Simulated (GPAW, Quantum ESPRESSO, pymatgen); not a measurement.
## Which functional reproduces the cell of YRh2?

A determination of YRh2 (Zeitschrift fuer Metallkunde 64 197 1973; from the Crystallography Open Database) has the symmetry Fd-3m by its coordinates and, in the standard setting, a = 7.4980 Å; the temperature isn't stated. Of 2 other database entries left by a screen for date, conditions and known doubts (one for each paper, copies merged, outliers from papers on other subjects dropped), 1 agrees within 0.3 % on the edges; their volumes differ by -1.6 to -0.4 %. The calculations give a static lattice, without the thermal and zero-point expansion that the measured cell holds, so a cell somewhat smaller than measured can be the better one. The base settings aren't converged: a higher cutoff moves the PBEsol volume by +0.5 %. How near does each level of theory come, and at what cost?

Main program and level: Quantum ESPRESSO 7.5; plane-wave DFT, scalar-relativistic, without spin-orbit coupling; levels PBEsol, LDA, vdW-DF-cx, rVV10 and PBEsol-D3(BJ), program as each step says.

### 1. Starting point

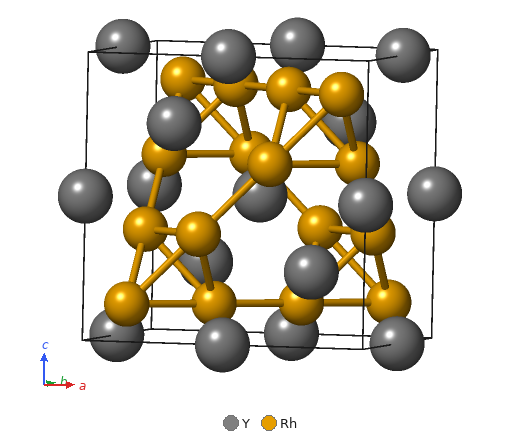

The cell as given, slightly off an axis (yttrium grey, rhodium orange). This picture shows the conventional cell, with its axes. Some periodic images of atoms are drawn too.

### 2. PBEsol, the base run (Quantum ESPRESSO, GBRV 1.5 ultrasoft)

PBEsol is the base level; it sets the cell against which the other runs are read. The cutoff is 544 eV.

The input, pw.in:

```
&control
  calculation = 'vc-relax'
  pseudo_dir = './'
  outdir = './tmp'
  disk_io = 'none'
  tstress = .true.
  tprnfor = .true.
  forc_conv_thr = 3.89e-04
  etot_conv_thr = 1.0e-4
  nstep = 60
/
&system
  ibrav = 0
  nat = 6
  ntyp = 2
  ecutwfc = 40
  ecutrho = 240
  occupations = 'smearing'
  smearing = 'fd'
  degauss = 0.00367
/
&electrons
  conv_thr = 3.0e-08
  mixing_beta = 0.4
  electron_maxstep = 120
/
&ions
/
&cell
  press_conv_thr = 0.15
/
ATOMIC_SPECIES
  Y 88.906 y_pbesol_v1.4.uspp.F.UPF
  Rh 102.906 rh_pbesol_v1.4.uspp.F.UPF
CELL_PARAMETERS angstrom
  0.00000000 3.74900000 3.74900000
  3.74900000 0.00000000 3.74900000
  3.74900000 3.74900000 0.00000000
ATOMIC_POSITIONS crystal
  Y 0.00000000 0.00000000 0.00000000
  Y 0.25000000 0.25000000 0.25000000
  Rh 0.62500000 0.62500000 0.62500000
  Rh 0.12500000 0.62500000 0.62500000
  Rh 0.62500000 0.62500000 0.12500000
  Rh 0.62500000 0.12500000 0.62500000
K_POINTS automatic
  8 8 8 0 0 0
```

The run is started by

```console
OMP_NUM_THREADS=1 mpirun -n 4 pw.x -nk 4 -in pw.in > pw.x.log
```

Log:

```text
Program PWSCF v.7.5 starts

     This program is part of the open-source Quantum ESPRESSO suite
     for quantum simulation of materials; please cite
         "P. Giannozzi et al., J. Phys.:Condens. Matter 21 395502 (2009);
         "P. Giannozzi et al., J. Phys.:Condens. Matter 29 465901 (2017);
         "P. Giannozzi et al., J. Chem. Phys. 152 154105 (2020);
          URL
     in publications or presentations arising from this work. More details at

     Parallel version (MPI & OpenMP), running on       4 processor cores
     Number of MPI processes:                 4
     Threads/MPI process:                     1

     MPI processes distributed on     1 nodes
     197995 MiB available memory on the printing compute node when the environment starts

     Current dimensions of program PWSCF are:
     Max number of different atomic species (ntypx) = 10
     Max number of k-points (npk) =  40000
     Max angular momentum in pseudopotentials (lmaxx) =  4
     Message from routine setup:
     using ibrav=0 with symmetry is DISCOURAGED, use correct ibrav instead

     K-points division:     npool     =       4
     Subspace diagonalization in iterative solution of the eigenvalue problem:
     a serial algorithm will be used

     G-vector sticks info
     --------------------
     sticks:   dense  smooth     PW     G-vecs:    dense   smooth      PW
     Sum        1663    1111    313                44735    24309    3839

     Using Slab Decomposition

     bravais-lattice index     =            0
     lattice parameter (alat)  =      10.0191  a.u.
     unit-cell volume          =     711.1692 (a.u.)^3
     number of atoms/cell      =            6
     number of atomic types    =            2
     number of electrons       =        82.00
     number of Kohn-Sham states=           49
     kinetic-energy cutoff     =      40.0000  Ry
     charge density cutoff     =     240.0000  Ry
     scf convergence threshold =      3.0E-08
     mixing beta               =       0.4000
     number of iterations used =            8  plain     mixing
     energy convergence thresh.=      1.0E-04
     force convergence thresh. =      3.9E-04
     press convergence thresh. =      1.5E-01
     Exchange-correlation= SLA  PW   PSX  PSC
                           (   1   4  10   8   0   0   0)
     nstep                     =           60

     celldm(1)=  10.019114  celldm(2)=   0.000000  celldm(3)=   0.000000
     celldm(4)=   0.000000  celldm(5)=   0.000000  celldm(6)=   0.000000

     crystal axes: (cart. coord. in units of alat)
               a(1) = (   0.000000   0.707107   0.707107 )
               a(2) = (   0.707107   0.000000   0.707107 )
               a(3) = (   0.707107   0.707107   0.000000 )

     reciprocal axes: (cart. coord. in units 2 pi/alat)
               b(1) = ( -0.707107  0.707107  0.707107 )
               b(2) = (  0.707107 -0.707107  0.707107 )
               b(3) = (  0.707107  0.707107 -0.707107 )

     PseudoPot. # 1 for Y  read from file:
     ./y_pbesol_v1.4.uspp.F.UPF
     Pseudo is Ultrasoft + core correction, Zval = 11.0
     Generated by new atomic code, or converted to UPF format
     Using radial grid of  885 points,  6 beta functions with:
                l(1) =   0
                l(2) =   0
                l(3) =   1
                l(4) =   1
                l(5) =   2
                l(6) =   2
     Q(r) pseudized with  8 coefficients,  rinner =    1.200   1.200   1.200
                                                       1.200   1.200

     PseudoPot. # 2 for Rh read from file:
     ./rh_pbesol_v1.4.uspp.F.UPF
     Pseudo is Ultrasoft + core correction, Zval = 15.0
     Generated by new atomic code, or converted to UPF format
     Using radial grid of  969 points,  7 beta functions with:
                l(1) =   0
                l(2) =   0
                l(3) =   1
                l(4) =   1
[...]
Q(r) pseudized with  8 coefficients,  rinner =    1.200   1.200   1.200
                                                       1.200   1.200

     atomic species   valence    mass     pseudopotential
     Y                11.00    88.90600     Y ( 1.00)
     Rh               15.00   102.90600     Rh( 1.00)

     48 Sym. Ops., with inversion, found (24 have fractional translation)

   Cartesian axes

     site n.     atom                  positions (alat units)
         1        Y      tau(   1) = (   0.0000000   0.0000000   0.0000000  )
         2        Y      tau(   2) = (   0.3535534   0.3535534   0.3535534  )
         3        Rh     tau(   3) = (   0.8838835   0.8838835   0.8838835  )
         4        Rh     tau(   4) = (   0.8838835   0.5303301   0.5303301  )
         5        Rh     tau(   5) = (   0.5303301   0.5303301   0.8838835  )
         6        Rh     tau(   6) = (   0.5303301   0.8838835   0.5303301  )

     number of k points=    29  Fermi-Dirac smearing, width (Ry)=  0.0037
     [... k-point list left out ...]

     Dense  grid:    44735 G-vectors     FFT dimensions: (  60,  60,  60)

     Smooth grid:    24309 G-vectors     FFT dimensions: (  48,  48,  48)

     Estimated max dynamical RAM per process >     120.13 MB

     Estimated total dynamical RAM >     447.74 MB

[...]
b(2) = (  0.713162 -0.713162  0.713162 )
               b(3) = (  0.713162  0.713162 -0.713162 )

     PseudoPot. # 1 for Y  read from file:
     ./y_pbesol_v1.4.uspp.F.UPF
     Pseudo is Ultrasoft + core correction, Zval = 11.0
     Generated by new atomic code, or converted to UPF format
     Using radial grid of  885 points,  6 beta functions with:
[...]
Q(r) pseudized with  8 coefficients,  rinner =    1.200   1.200   1.200
                                                       1.200   1.200

     PseudoPot. # 2 for Rh read from file:
     ./rh_pbesol_v1.4.uspp.F.UPF
     Pseudo is Ultrasoft + core correction, Zval = 15.0
     Generated by new atomic code, or converted to UPF format
     Using radial grid of  969 points,  7 beta functions with:
[...]
l(3) =   1
                l(4) =   1
                l(5) =   2
                l(6) =   2
                l(7) =   2
     Q(r) pseudized with  8 coefficients,  rinner =    1.200   1.200   1.200
                                                       1.200   1.200

     atomic species   valence    mass     pseudopotential
     Y                11.00    88.90600     Y ( 1.00)
     Rh               15.00   102.90600     Rh( 1.00)

     48 Sym. Ops., with inversion, found (24 have fractional translation)

   Cartesian axes

     site n.     atom                  positions (alat units)
         1        Y      tau(   1) = (   0.0000000  -0.0000000  -0.0000000  )
         2        Y      tau(   2) = (   0.3505514   0.3505514   0.3505514  )
         3        Rh     tau(   3) = (   0.8763785   0.8763785   0.8763785  )
         4        Rh     tau(   4) = (   0.8763785   0.5258271   0.5258271  )
         5        Rh     tau(   5) = (   0.5258271   0.5258271   0.8763785  )
         6        Rh     tau(   6) = (   0.5258271   0.8763785   0.5258271  )

     number of k points=    29  Fermi-Dirac smearing, width (Ry)=  0.0037
     [... k-point list left out ...]

     Dense  grid:    43599 G-vectors     FFT dimensions: (  60,  60,  60)

     Smooth grid:    23505 G-vectors     FFT dimensions: (  40,  40,  40)

     Estimated max dynamical RAM per process >     118.30 MB

     Estimated total dynamical RAM >     441.28 MB

     Initial potential from superposition of free atoms

     starting charge      79.9914, renormalised to      82.0000

[...]
Starting wfcs are   74 randomized atomic wfcs

[...]
per-process dynamical memory:    78.6 Mb

     Self-consistent Calculation

[...]
c_bands:  1 eigenvalues not converged
[...]
total energy              =    -870.27452367 Ry
[...]
iteration #  9     ecut=    40.00 Ry     beta= 0.40
     Davidson diagonalization with overlap
     ethr =  8.86E-08,  avg # of iterations =  1.2

[...]
total cpu time spent up to now is      412.9 secs

     total energy              =    -870.27453049 Ry
     estimated scf accuracy    <       0.00000220 Ry

     iteration # 10     ecut=    40.00 Ry     beta= 0.40
     Davidson diagonalization with overlap
     ethr =  2.68E-09,  avg # of iterations =  4.5

[...]
total cpu time spent up to now is      420.2 secs

     total energy              =    -870.27453131 Ry
     estimated scf accuracy    <       0.00000002 Ry

     iteration # 11     ecut=    40.00 Ry     beta= 0.40
     Davidson diagonalization with overlap
     ethr =  2.60E-11,  avg # of iterations =  5.0

     negative rho (up, down):  2.297E-01 0.000E+00

     total cpu time spent up to now is      428.8 secs

     total energy              =    -870.27453133 Ry
     estimated scf accuracy    <       0.00000003 Ry

     iteration # 12     ecut=    40.00 Ry     beta= 0.40
     Davidson diagonalization with overlap
     ethr =  2.60E-11,  avg # of iterations =  1.0

     negative rho (up, down):  2.297E-01 0.000E+00

     total cpu time spent up to now is      433.9 secs

     total energy              =    -870.27453133 Ry
     estimated scf accuracy    <          4.3E-09 Ry

     iteration # 13     ecut=    40.00 Ry     beta= 0.40
     Davidson diagonalization with overlap
     ethr =  5.23E-12,  avg # of iterations =  2.4

     negative rho (up, down):  2.297E-01 0.000E+00

     total cpu time spent up to now is      439.7 secs

     End of self-consistent calculation
     [... eigenvalues left out ...]
     the Fermi energy is    17.5458 ev

!    total energy              =    -870.27453133 Ry
     estimated scf accuracy    <          1.6E-10 Ry
     smearing contrib. (-TS)   =      -0.00152463 Ry
     internal energy E=F+TS    =    -870.27300671 Ry

     The total energy is F=E-TS. E is the sum of the following terms:
     one-electron contribution =    -200.89592396 Ry
     hartree contribution      =     159.69597252 Ry
     xc contribution           =    -173.91549699 Ry
     ewald contribution        =    -655.15755827 Ry

     convergence has been achieved in  13 iterations

     negative rho (up, down):  2.297E-01 0.000E+00

     Forces acting on atoms (cartesian axes, Ry/au):

[...]
atom    2 type  1   force =    -0.00000000    0.00000000    0.00000000
     atom    3 type  2   force =     0.00000000   -0.00000000    0.00000000
     atom    4 type  2   force =     0.00000000   -0.00000000    0.00000000
     atom    5 type  2   force =     0.00000000   -0.00000000    0.00000000
     atom    6 type  2   force =    -0.00000000    0.00000000    0.00000000

     Total force =     0.000000     Total SCF correction =     0.000000

     Computing stress (Cartesian axis) and pressure

     negative rho (up, down):  2.297E-01 0.000E+00
          total   stress  (Ry/bohr**3)                   (kbar)     P=       -3.45
  -0.00002347  -0.00000000   0.00000000           -3.45       -0.00        0.00
  -0.00000000  -0.00002347  -0.00000000           -0.00       -3.45       -0.00
   0.00000000  -0.00000000  -0.00002347            0.00       -0.00       -3.45

     Message from routine punch:
     Nothing written, as per user request (disk_io='none')

     [... timings left out ...]
=------------------------------------------------------------------------------=
   JOB DONE.
=------------------------------------------------------------------------------=
```

Run time: 7.4 min. Hardware: 4 MPI ranks of AMD EPYC 7571, shared host; peak memory 0.73 GiB.

Relaxation path:

```
step  energy less that of the first step (eV)  largest force (eV/Å)  volume (Å³)
   1                                   0.0000                0.0000       105.38
   2                                  -0.0388                0.0000       102.92
   3                                  -0.0390                0.0000       102.70
   4                                  -0.0390                0.0000       102.72
   5                                  -0.0225                0.0000       102.72
```

```
conventional cell, symmetrised  before  after  change
                         a (Å)   7.498  7.434  -0.8 %
                         b (Å)   7.498  7.434  -0.8 %
                         c (Å)   7.498  7.434  -0.8 %
              volume (Å³/atom)   17.56  17.12  -2.5 %
```

The relaxed structure:

```xyz
6
Lattice="0.0000 3.7172 3.7172 3.7172 0.0000 3.7172 3.7172 3.7172 0.0000" Properties=species:S:1:pos:R:3 pbc="T T T"
Y     0.0000    0.0000    0.0000
Y     1.8586    1.8586    1.8586
Rh    4.6465    4.6465    4.6465
Rh    4.6465    2.7879    2.7879
Rh    2.7879    2.7879    4.6465
Rh    2.7879    4.6465    2.7879
```

Quantum ESPRESSO ends a cell relaxation with one calculation on a basis chosen anew, whose energy isn't comparable with those of the walk. The program keeps the symmetry of the start, so no distortion to lower symmetry was tested.

Conventional cell: a = 7.4343 Å (-0.85 %); volume 17.120 Å³ an atom.

The last calculation, on a fresh basis, leaves -0.35 GPa. That residue limits the comparison, and a cutoff test may show a larger error.

PBEsol: volume error -2.5 %.

### 3. LDA

LDA binds too strongly as a rule, so it should give a small cell.

pw.in: that of step 2 with these lines changed.

```diff
@@ -32,4 +32,4 @@
 ATOMIC_SPECIES
-  Y 88.906 y_pbesol_v1.4.uspp.F.UPF
-  Rh 102.906 rh_pbesol_v1.4.uspp.F.UPF
+  Y 88.906 y_lda_v1.4.uspp.F.UPF
+  Rh 102.906 rh_lda_v1.4.uspp.F.UPF
 CELL_PARAMETERS angstrom
```

Log:

```text
[banner, memory and clock lines left out]
Program PWSCF v.7.5 starts

          URL

     Message from routine setup:
     using ibrav=0 with symmetry is DISCOURAGED, use correct ibrav instead

     G-vector sticks info

     bravais-lattice index     =            0
     lattice parameter (alat)  =      10.0191  a.u.
     unit-cell volume          =     711.1692 (a.u.)^3
     number of atoms/cell      =            6
[...]
Computing stress (Cartesian axis) and pressure

     negative rho (up, down):  2.215E-01 0.000E+00
          total   stress  (Ry/bohr**3)                   (kbar)     P=       -5.95
[...]
0.00000000  -0.00004048   0.00000000            0.00       -5.95        0.00
   0.00000000   0.00000000  -0.00004048            0.00        0.00       -5.95

     Message from routine punch:
     Nothing written, as per user request (disk_io='none')

     [... timings left out ...]
[key lines of the parts left out:]
!    total energy              =    -871.34821270 Ry
the Fermi energy is    17.8718 ev
convergence has been achieved in  15 iterations
```

Wall time 7.7 min (4 MPI ranks); peak memory 0.7 GiB; 31 min of CPU time.

Conventional cell: a = 7.3783 Å (-1.60 %); volume 16.736 Å³ an atom.

The last calculation, on a fresh basis, leaves -0.59 GPa. That residue limits the comparison, and a cutoff test may show a larger error.

LDA: volume error -4.7 %, against -2.5 % for PBEsol; the edges move by 0.75 % at most.

### 4. vdW-DF-cx

vdW-DF-cx is a nonlocal functional that holds dispersion in the density itself; it runs on the PBE potentials.

pw.in: that of step 3 with these lines changed.

```diff
@@ -20,2 +20,3 @@
   degauss = 0.00367
+  input_dft = 'vdw-df-cx'
 /
@@ -32,4 +33,4 @@
 ATOMIC_SPECIES
-  Y 88.906 y_lda_v1.4.uspp.F.UPF
-  Rh 102.906 rh_lda_v1.4.uspp.F.UPF
+  Y 88.906 y_pbe_v1.4.uspp.F.UPF
+  Rh 102.906 rh_pbe_v1.4.uspp.F.UPF
 CELL_PARAMETERS angstrom
```

Log:

```text
[banner, memory and clock lines left out]
Program PWSCF v.7.5 starts

          URL

     IMPORTANT: XC functional enforced from input :
     Exchange-correlation= VDW-DF-CX
                           (   1   4  27   0   1   0   0)
     Any further DFT definition will be discarded
     Please, verify this is what you really want

     Message from routine setup:
     using ibrav=0 with symmetry is DISCOURAGED, use correct ibrav instead

[...]
Message from routine punch:
     Nothing written, as per user request (disk_io='none')

     [... timings left out ...]
Note: The following floating-point exceptions are signalling: IEEE_UNDERFLOW_FLAG IEEE_DENORMAL
Note: The following floating-point exceptions are signalling: IEEE_UNDERFLOW_FLAG IEEE_DENORMAL
Note: The following floating-point exceptions are signalling: IEEE_UNDERFLOW_FLAG IEEE_DENORMAL
Note: The following floating-point exceptions are signalling: IEEE_UNDERFLOW_FLAG IEEE_DENORMAL
[key lines of the parts left out:]
!    total energy              =    -870.26555527 Ry
the Fermi energy is    17.5221 ev
convergence has been achieved in  12 iterations
```

The job ended after 8.6 min (4 MPI ranks; peak memory 1.1 GiB).

Conventional cell: a = 7.4424 Å (-0.74 %); volume 17.177 Å³ an atom.

The last calculation, on a fresh basis, leaves -0.33 GPa. That residue limits the comparison, and a cutoff test may show a larger error.

vdW-DF-cx: volume error -2.2 %, against -2.5 % for PBEsol; the edges move by 0.11 % at most.

(Continued in part 2 of 2.)

[Logs are printed without paths, hosts, clocks, repeated set-up lines and the standing remarks that a program may print on its own settings, such as how far it seeks lower states.]

[Hosts, paths, dates, database ids (printed as entryN), source tags and the programs' standing remarks are cut or masked in the printed files.]

[Quantum ESPRESSO's closing line is left out.]
